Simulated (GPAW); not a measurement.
# V2Cd2O7 (C2/m): the V K absorption edge, part 2 of 3

What does one-electron theory with a core hole give for the V K edge of V2Cd2O7 (C2/m)?

GPAW 26.7.0; X-ray absorption from dipole matrix elements to empty bands, plane-wave PAW LDA+U.

So far. Step 2 (Ground state of the crystal): The mesh shows a gap of 2.78 eV, so the hole is first treated in a charged cell, without the excited electron.

## (4) Spectrum with FCH, V atom 3

The holes are 5.0 Å apart. In GPAW the data set carries the hole's charge, so charge=0 means a charged cell and charge=-1 a neutral one. The excited electron is left out and a uniform background balances the charge. After the field has converged, empty bands are computed with the density fixed and the dipole matrix elements are summed.

The absorber has 3 O at 1.71 Å and 1 O at 1.76 Å (tetrahedral, site symmetry m).

xas.py reads:

```python
import numpy as np
from ase import Atoms
from ase.parallel import parprint, paropen
from gpaw import GPAW, PW, FermiDirac, Mixer, MixerDif, setup_paths
from gpaw.test import gen
setup_paths.insert(0, '.')
gen('V', name='fch1s', xcname='LDA', corehole=(1, 0, 1), write_xml=True)
from gpaw.mpi import world
world.barrier()

atoms = Atoms('Cd2V2O7',
    cell=[[-1.13413649, 0, 4.87652725],
     [3.53157859, -4.53231285, 0],
     [3.53157859, 4.53231285, 0]],
    scaled_positions=[[0.5, 0.69416659, 0.30583341],
     [0.5, 0.30583341, 0.69416659],
     [0.09180961, 0.77302733, 0.77302733],
     [0.90819039, 0.22697267, 0.22697267],
     [0.2119937, 0.3959921, 0.3959921],
     [0.7880063, 0.6040079, 0.6040079],
     [0, 0, 0],
     [0.28002789, 0.60672567, 0.91790181],
     [0.71997211, 0.08209819, 0.39327433],
     [0.71997211, 0.39327433, 0.08209819],
     [0.28002789, 0.91790181, 0.60672567]],
    magmoms=[0.0, 0.0, 2.0, -2.0, 0.0, 0.0, 0.0, 0.0, 0.0, 0.0, 0.0],
    pbc=True)
atoms.calc = calc = GPAW(legacy_gpaw=True, mode=PW(500, force_complex_dtype=True), xc='LDA', setups={'V': ':d,3.3', 2: 'fch1s:d,3.3'},
    kpts={'size': (3, 3, 3), 'gamma': True}, occupations=FermiDirac(0.02),
    charge=0, mixer=MixerDif(0.05, 8, 50), maxiter=150,
    convergence={'density': 0.0001, 'eigenstates': 1e-6}, txt='scf.txt')
energy = atoms.get_potential_energy() + calc.get_reference_energy()
ef = calc.get_fermi_level()
out = dict(energy=energy, fermi=ef, forces=atoms.get_forces().tolist(), magmoms=atoms.get_magnetic_moments().tolist())
parprint(f'all-electron energy {energy:.4f} eV, Fermi level {ef:.4f} eV')
ev = np.array([[calc.get_eigenvalues(k, s) for k in range(len(calc.get_ibz_k_points()))] for s in range(calc.get_number_of_spins())])
out['homo'], out['lumo'], out['counts'] = ev[ev < ef].max(), ev[ev > ef].min(), sorted(set((ev < ef).sum((0, 2)).tolist()))
out['filled'] = (ev[:, 0] < ef).sum(1).tolist()

from ase.units import Ha
from gpaw.xas import dipole_matrix_elements
nb = int(calc.get_number_of_electrons() / 2) + 106
top, nb = nb, nb + 8 + nb // 12
nscf = calc.fixed_density(kpts={'size': (3, 3, 3), 'gamma': True}, nbands=nb,
    convergence={'bands': top, 'eigenstates': 5e-3}, maxiter=60, txt='nscf.txt')
cell = atoms.cell.array
ops = [cell.T @ U.T @ np.linalg.inv(cell.T) for U in nscf.wfs.kd.symmetry.op_scc]
filled = [46, 46]  # bands filled in the ground state, by spin
E = np.arange(-6, 34, 0.1)
fwhm = np.interp(E, [4, 25], [1.01, 3.5])
Y, X, zero, highest = 0, 0, 1e9, 1e9
for spin in range(nscf.get_number_of_spins()):
    wfs = nscf.wfs
    mine = wfs.bd.get_slice()  # this rank's bands
    A = dipole_matrix_elements(wfs.setups[2])
    eps = np.zeros((wfs.kd.nibzkpts, nb))
    d = np.zeros((3, A.shape[1], wfs.kd.nibzkpts, nb), complex)
    for kpt in wfs.kpt_u:
        if kpt.s == spin and 2 in kpt.P_ani:
            eps[kpt.k, mine] = kpt.eps_n * Ha
            d[:, :, kpt.k, mine] = (kpt.weight * wfs.nspins / 2) ** 0.5 * np.inner(A, kpt.P_ani[2])
    world.sum(eps)
    world.sum(d)
    T = np.einsum('amkn,bmkn->abkn', d, d.conj()).real
    T = sum(np.einsum('ai,ijkn,bj->abkn', R, T, R) for R in ops) / len(ops)
    empty = np.ones_like(eps, bool) & (np.arange(nb) >= filled[spin])
    zero, highest = min(zero, eps[empty].min()), min(highest, eps[:, top - 1].min())
    lines = [(eps, T, empty)] if spin == 0 else lines + [(eps, T, empty)]
for eps, T, empty in lines:
    f = np.einsum('aakn->akn', T).reshape(3, -1)
    x = eps.ravel() - zero
    w = np.interp(x, E, fwhm) / 2.35482
    g = np.exp(-0.5 * ((E[:, None] - x) / w) ** 2) / (w * (2 * np.pi) ** 0.5)
    Y = Y + (f * empty.ravel()) @ g.T
    X = X + (f * ~empty.ravel()) @ g.T
out.update(E=E.round(2).tolist(), xas=Y.tolist(), xes=X.tolist(), zero=zero, valid=highest - zero, nk=len(eps), nb=nb)
for i in range(0, len(E), 10):
    parprint(f'{E[i]:7.2f}', *(f'{v:10.3e}' for v in Y[:, i]))
import json
with paropen('out.json', 'w') as f:
    json.dump(out, f)
```

On the command line:

```console
> OMP_NUM_THREADS=1 mpirun -n 4 gpaw python xas.py
```

Numbers of over 12 decimals in the logs are rounded to 6 here.

Log:

```text
Input parameters:
  convergence: {density: 0.0001,
                eigenstates: 1e-06}
  kpts: {gamma: True,
         size: (3, 3, 3)}
  maxiter: 150
  mixer: {backend: pulay,
          beta: 0.05,
          method: difference,
          nmaxold: 8,
          weight: 50}
  mode: {ecut: 500.0,
         force_complex_dtype: True,
         name: pw}
  occupations: {fixmagmom: False,
                name: fermi-dirac,
                width: 0.02}
  setups: {2: fch1s:d,3.3,
           V: :d,3.3}

Initialize ...

[... PAW data sets ...]

Reference energy: -364319.150375  # eV

Spin-polarized calculation.
Initial magnetic moment: 0.000000

[... convergence settings ...]
Symmetries present (total): 2
  [... symmetry matrices ...]

27 k-points: 3 x 3 x 3 Monkhorst-Pack grid
10 k-points in the irreducible part of the Brillouin zone
       k-points in crystal coordinates                weights
   0:     0.00000000    0.00000000    0.00000000          1/27
   1:     0.00000000    0.33333333   -0.33333333          2/27
   2:     0.00000000    0.33333333    0.00000000          4/27
   3:     0.00000000    0.33333333    0.33333333          2/27
   4:     0.33333333   -0.33333333   -0.33333333          2/27
   5:     0.33333333    0.00000000   -0.33333333          4/27
   6:     0.33333333    0.00000000    0.00000000          2/27
   7:     0.33333333    0.33333333   -0.33333333          4/27
   8:     0.33333333    0.33333333    0.00000000          4/27
   9:     0.33333333    0.33333333    0.33333333          2/27

Wave functions: Plane wave expansion
  Cutoff energy: 500.000 eV
  Number of coefficients (min, max): 3941, 3987
  Pulay-stress correction: 0.000000 eV/Ang^3 (de/decut=0.000000)
  Using FFTW library
  Wavefunction extrapolation:
    Improved wavefunction reuse through dual PAW basis

Occupation numbers: Fermi-Dirac:
  width: 0.0200  # eV

Eigensolver
   Davidson(niter=2)

Densities:
  Coarse grid: 27*30*30 grid
  Fine grid: 54*60*60 grid
  Total Charge: 1.000000

Density mixing:
  Method: difference
  Backend: pulay
  Linear mixing parameter: 0.05
  old densities: 8
  Width of damping distribution: 1.1
  Damping of long wavelength oscillations: 50

[... Hamiltonian set-up ...]
Number of atoms: 11
Number of atomic orbitals: 72
Number of bands in calculation: 60
Number of valence electrons: 92
Bands to converge: occupied

... initialized

Initializing position-dependent things.

Density initialized from atomic densities
Creating initial wave functions:
  60 bands from LCAO basis set

          VO
                 Od
          O
               Cd     O
               O    O
        O             V

Atomic positions and initial magnetic moments

Positions:
   0 Cd     2.964510   -1.760047    2.438264    ( 0.0000,  0.0000,  0.0000)
   1 Cd     2.964510    1.760047    2.438264    ( 0.0000,  0.0000,  0.0000)
   2 V      5.355889   -0.000000    0.447712    ( 0.0000,  0.0000,  2.0000)
   3 V      0.573132   -0.000000    4.428815    ( 0.0000,  0.0000, -2.0000)
   4 O      2.556525    0.000000    1.033793    ( 0.0000,  0.0000,  0.0000)
   5 O      3.372496    0.000000    3.842734    ( 0.0000,  0.0000,  0.0000)
   6 O      0.000000    0.000000    0.000000    ( 0.0000,  0.0000,  0.0000)
   7 O      5.066752    1.410348    1.365564    ( 0.0000,  0.0000,  0.0000)
   8 O      0.862269    1.410348    3.510964    ( 0.0000,  0.0000,  0.0000)
   9 O      0.862269   -1.410348    3.510964    ( 0.0000,  0.0000,  0.0000)
  10 O      5.066752   -1.410348    1.365564    ( 0.0000,  0.0000,  0.0000)

Unit cell:
           periodic     x           y           z      points  spacing
  1. axis:    yes   -1.134136    0.000000    4.876527    27     0.1806
  2. axis:    yes    3.531579   -4.532313    0.000000    30     0.1827
  3. axis:    yes    3.531579    4.532313    0.000000    30     0.1827

  Lengths:   5.006674   5.745773   5.745773
[...]
Converged after 20 iterations.

Dipole moment: (0.060965, 0.000000, 0.096761) |e|*Ang

Total magnetic moment: (0.000000, 0.000000, 0.000000)
Local magnetic moments:
   0 Cd ( 0.000000,  0.000000,  0.000670)
   1 Cd ( 0.000000,  0.000000,  0.000670)
   2 V  ( 0.000000,  0.000000, -0.031510)
   3 V  ( 0.000000,  0.000000,  0.000081)
   4 O  ( 0.000000,  0.000000,  0.000993)
   5 O  ( 0.000000,  0.000000,  0.004922)
   6 O  ( 0.000000,  0.000000,  0.003283)
   7 O  ( 0.000000,  0.000000,  0.004952)
   8 O  ( 0.000000,  0.000000,  0.000803)
   9 O  ( 0.000000,  0.000000,  0.000803)
  10 O  ( 0.000000,  0.000000,  0.004952)

Energy contributions relative to reference atoms: (reference = -364319.150375)

Kinetic:        +23.159325
Potential:      -50.794626
External:        +0.000000
XC:             -85.741801
Entropy (-ST):   -0.000000
Local:           -0.339668
SIC:             +0.000000
--------------------------
Free energy:   -113.716771
Extrapolated:  -113.716771

Spin contamination: 1.175760 electrons
Showing only first 2 kpts
                      Up                     Down
 Kpt  Band  Eigenvalues  Occupancy  Eigenvalues  Occupancy
  0    44      1.36594    1.00000      1.36525    1.00000
  0    45      1.53581    1.00000      1.53985    1.00000
  0    46      3.43359    0.00000      3.39090    0.00000
  0    47      3.47937    0.00000      3.43629    0.00000

  1    44      1.44866    1.00000      1.45107    1.00000
  1    45      1.61429    1.00000      1.61797    1.00000
  1    46      3.25019    0.00000      3.20750    0.00000
  1    47      3.40228    0.00000      3.35510    0.00000

Fermi level: 2.30362

Gap: 1.457 eV
Transition (v -> c):
  (s=1, k=4, n=45, [0.33, -0.33, -0.33]) -> (s=1, k=1, n=46, [0.00, 0.33, -0.33])
Direct/indirect transitions are different
Direct gap: 1.499 eV
Transition at: (s=1, k=4, n=45, [0.33, -0.33, -0.33])

Forces in eV/Ang:
  0 Cd   -0.10015    0.04813    0.11944
  1 Cd   -0.10015   -0.04813    0.11944
  2 V     0.24028    0.00000   -0.03302
  3 V     0.60737    0.00000   -0.44483
  4 O     0.08125    0.00000    0.06174
  5 O     1.31732    0.00000    2.31129
  6 O    -2.75621    0.00000    0.76417
  7 O     0.44956   -2.28586   -1.45983
  8 O    -0.09692   -0.16646    0.01264
  9 O    -0.09692    0.16646    0.01264
 10 O     0.44956    2.28586   -1.45983
Scalar-relativistic atomic LDA calculation for V (Vanadium, Z=23)
Core hole in 1s state (1s occupation: 1.0)
600 radial gridpoints.
|------------------------------------------------|
|------------------------------------------------|
[... the atom generator's iteration count ...]

Energy contributions:
-------------------------
Kinetic:     +750.608739
XC:           -36.844539
Potential:  -1459.196966
-------------------------
Total:       -745.432766

state      eigenvalue         ekin         rmax
-----------------------------------------------
1s^1.0 :  -206.473911   263.557363        0.043
2s^2.0 :   -24.503819    48.632019        0.249
2p^6.0 :   -21.271079    48.400814        0.199
3s^2.0 :    -3.276604    10.610277        0.785
3p^6.0 :    -2.317330     9.448682        0.792
3d^3.0 :    -0.719610     6.168524        0.788
4s^2.0 :    -0.480533     1.482120        2.397
4p^0.0 :    -0.308007     1.047701        2.838
-----------------------------------------------
(units: Bohr and Hartree)

Generating PAW setup
Kinetic energy of the core from tauc = 654.938161
Cutoffs:
rc(s)=2.370
rc(p)=2.420
rc(d)=2.210
rc(vbar)=2.310
rc(comp)=2.240
rc(nct)=2.420

Kinetic energy of the core states: 651.226283
Charge: 1.0
Core electrons: 9.0
Valence electrons: 13.0
Pseudo-core charge: 0.000000
Shape function alpha=1.993
Pseudo-electron charge 3.988758
state    eigenvalue         norm
--------------------------------
3s(2) :    -3.276604     0.174624
4s(2) :    -0.480533     1.042241
3p(6) :    -2.317330     0.114792
4p(0) :    -0.308007     0.997174
3d(3) :    -0.719610     0.288758
*d    :     0.280390
--------------------------------

Diagonalizing with gridspacing h=0.050

state   all-electron     PAW
-------------------------------
3s:      -3.276604    -3.276952
3p:      -2.317330    -2.318136
3d:      -0.719610    -0.720213
*f:                   -0.024991
-------------------------------
all-electron energy -364432.8671 eV, Fermi level 2.3036 eV
  -6.00  2.022e-51  3.936e-51  2.129e-51
  -5.00  2.140e-38  4.446e-38  2.248e-38
  -4.00  1.019e-27  2.251e-27  1.071e-27
  -3.00  2.226e-19  5.157e-19  2.377e-19
  -2.00  2.319e-13  5.438e-13  2.672e-13
  -1.00  1.245e-09  2.723e-09  1.866e-09
  -0.00  7.226e-08  7.288e-08  1.051e-07
[...]
31.00  9.939e-07  7.530e-07  9.623e-07
  32.00  8.749e-07  7.391e-07  9.897e-07
  33.00  8.000e-07  8.051e-07  1.010e-06
```

Wall time 76 s (4 MPI ranks of Intel Xeon Platinum 8488C (Sapphire Rapids), shared host); peak memory 0.39 GiB.

The V K spectrum, V atom 3, full core hole (charged cell) (energy from the lowest empty level; intensity scaled to a mean of 1 over the first 20 eV; polarised curves are means over the symmetry-equivalent atoms):

```tsv
E (eV)	isotropic	ε ∥ x	ε ∥ y	ε ∥ z
-2.0	0.00	0.00	0.00	0.00
-0.5	0.04	0.03	0.05	0.05
1.0	1.74	1.88	1.66	1.69
2.5	0.59	0.18	0.91	0.68
4.0	0.78	1.68	0.32	0.33
5.5	0.12	0.08	0.16	0.12
7.0	0.12	0.14	0.08	0.15
8.5	0.23	0.20	0.23	0.25
10.0	0.30	0.40	0.27	0.24
11.5	0.76	1.06	0.69	0.54
13.0	1.37	2.01	1.27	0.82
14.5	1.76	2.43	1.36	1.51
16.0	1.63	1.86	1.28	1.75
17.5	1.46	1.28	1.27	1.84
19.0	1.78	1.46	1.73	2.15
20.5	2.04	1.62	2.50	2.00
22.0	2.09	1.79	2.76	1.71
23.5	1.99	1.94	2.28	1.75
25.0	1.93	2.22	1.72	1.85
26.5	1.94	2.46	1.48	1.89
28.0	1.97	2.45	1.59	1.88
29.5	1.97	2.33	1.68	1.91
31.0	1.86	2.05	1.55	1.98
```

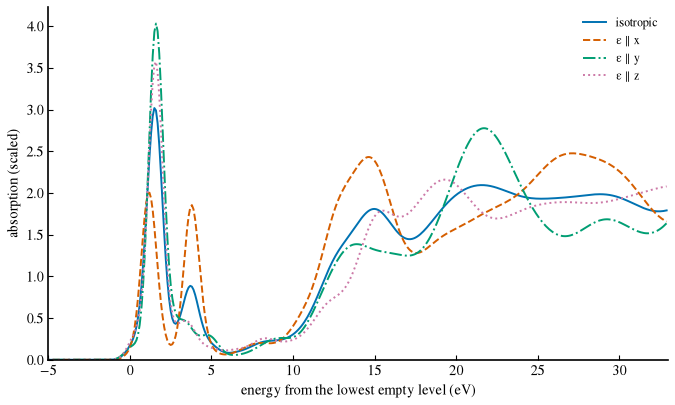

The V K edge, V atom 3, full core hole (charged cell): main maxima at 1.5, 21.6 and 28.8 eV.

Main maxima below 30 eV (height): 1.5 eV (3.02), 3.7 eV (0.89), 15.0 eV (1.81), 21.6 eV (2.09) and 28.8 eV (1.98). A K edge sees empty p states, which here mix into the lowest empty bands, so that weight starts at the zero.

The hole costs E(hole) − E(ground) = 5444.98 eV, and the lowest empty level of the hole cell on the spectrum's mesh lies at 3.21 eV, which puts the zero at 5448.18 eV. The tabulated edge of the element is 5465 eV. The functional and the charged cell's background leave an error in such absolute values: in the free atom LDA prices this hole 14.0 eV below PBE (computed apart), and PBE is itself good to a few eV.

## (5) Spectrum with XCH, V atom 3

The holes are 5.0 Å apart. In GPAW the data set carries the hole's charge, so charge=0 means a charged cell and charge=-1 a neutral one. The excited electron is kept in the cell, where it fills the lowest empty states and screens the hole. After the field has converged, empty bands are computed with the density fixed and the dipole matrix elements are summed.

Changed against the first core-hole run: core hole to XCH, with the smearing that suits a partly filled band.

Edit xas.py of step 4 so:

```diff
@@ -28,4 +28,4 @@
 atoms.calc = calc = GPAW(legacy_gpaw=True, mode=PW(500, force_complex_dtype=True), xc='LDA', setups={'V': ':d,3.3', 2: 'fch1s:d,3.3'},
-    kpts={'size': (3, 3, 3), 'gamma': True}, occupations=FermiDirac(0.02),
-    charge=0, mixer=MixerDif(0.05, 8, 50), maxiter=150,
+    kpts={'size': (3, 3, 3), 'gamma': True}, occupations=FermiDirac(0.04),
+    charge=-1, mixer=MixerDif(0.05, 8, 50), maxiter=150,
     convergence={'density': 0.0001, 'eigenstates': 1e-6}, txt='scf.txt')
```

Log:

```text
Input parameters:
  charge: -1
  convergence: {density: 0.0001,
                eigenstates: 1e-06}
  kpts: {gamma: True,
         size: (3, 3, 3)}
  maxiter: 150
  mixer: {backend: pulay,
          beta: 0.05,
          method: difference,
          nmaxold: 8,
          weight: 50}
  mode: {ecut: 500.0,
         force_complex_dtype: True,
         name: pw}
  occupations: {fixmagmom: False,
[...]
3s:      -3.276604    -3.276952
3p:      -2.317330    -2.318136
3d:      -0.719610    -0.720213
*f:                   -0.024991
-------------------------------
all-electron energy -364429.7403 eV, Fermi level 3.3937 eV
  -6.00  7.763e-52  9.480e-54  1.720e-51
  -5.00  7.691e-39  9.474e-41  1.689e-38
  -4.00  3.397e-28  4.439e-30  7.355e-28
  -3.00  6.850e-20  1.097e-21  1.453e-19
[...]
32.00  9.603e-07  7.330e-07  9.591e-07
  33.00  8.518e-07  7.504e-07  9.814e-07
[key lines of the parts left out:]
Converged after 21 iterations.
Dipole moment: (-0.122977, 0.000000, 0.125223) |e|*Ang
Free energy:   -110.590109
Fermi level: 3.39373
```

Wall time 78 s (4 MPI ranks); peak memory 0.39 GiB.

```tsv
E (eV)	first run	this run
-2.0	0.00	0.00
-1.0	0.00	0.00
0.0	0.17	0.06
1.0	1.74	0.08
2.0	1.89	0.94
3.0	0.48	2.18
4.0	0.78	1.71
5.0	0.20	0.99
6.0	0.08	0.22
7.0	0.12	0.12
8.0	0.21	0.18
9.0	0.23	0.23
10.0	0.30	0.24
11.0	0.55	0.36
12.0	1.00	0.63
13.0	1.37	1.03
14.0	1.65	1.40
15.0	1.81	1.76
16.0	1.63	1.85
17.0	1.45	1.63
18.0	1.54	1.57
19.0	1.78	1.79
20.0	1.98	2.07
21.0	2.08	2.25
22.0	2.09	2.32
23.0	2.03	2.28
24.0	1.96	2.19
25.0	1.93	2.14
26.0	1.94	2.14
27.0	1.95	2.17
28.0	1.97	2.20
29.0	1.98	2.22
30.0	1.95	2.20
31.0	1.86	2.13
32.0	1.79	2.02
```

Against the first run the r.m.s. difference is 40 %. A shift of +1.4 eV leaves 20 %. Another feature, at 22.1 eV (2.32), becomes the highest below 24 eV; the one at 1.5 eV (3.02) is now at 2.9 eV (2.20).

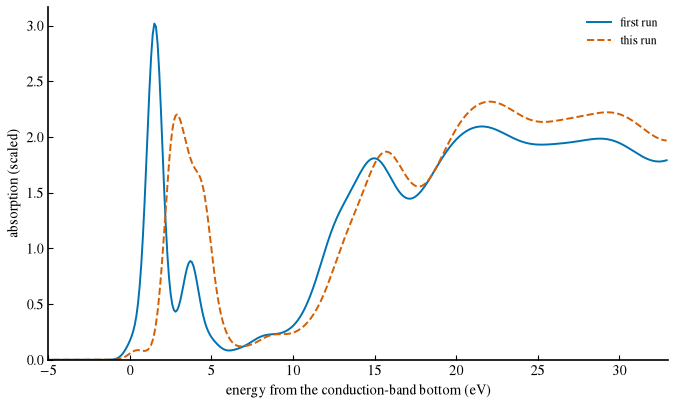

The effect of the change (core hole to XCH).

The photon energy of the zero moves by -0.08 eV.

(Part 2 of 3 ends here.)

[Banner, clock and machine lines of the logs are left out without a mark of their own.]

[Logs are printed without paths, hosts, clocks, repeated set-up lines and the standing remarks that a program may print on its own settings, such as how far it seeks lower states.]

[Hosts, paths, dates, database ids (printed as entryN), source tags and the programs' standing remarks are cut or masked in the printed files.]

[Lists of maxima count a maximum above −3 eV only where it reaches 4 % of the highest in the window and stands out from its surroundings by 2 % of it (1.5 % where it reaches 55 %); shoulders and weaker maxima are passed over, and of the rest the first, up to two pre-edge ones and the few strongest are named.]
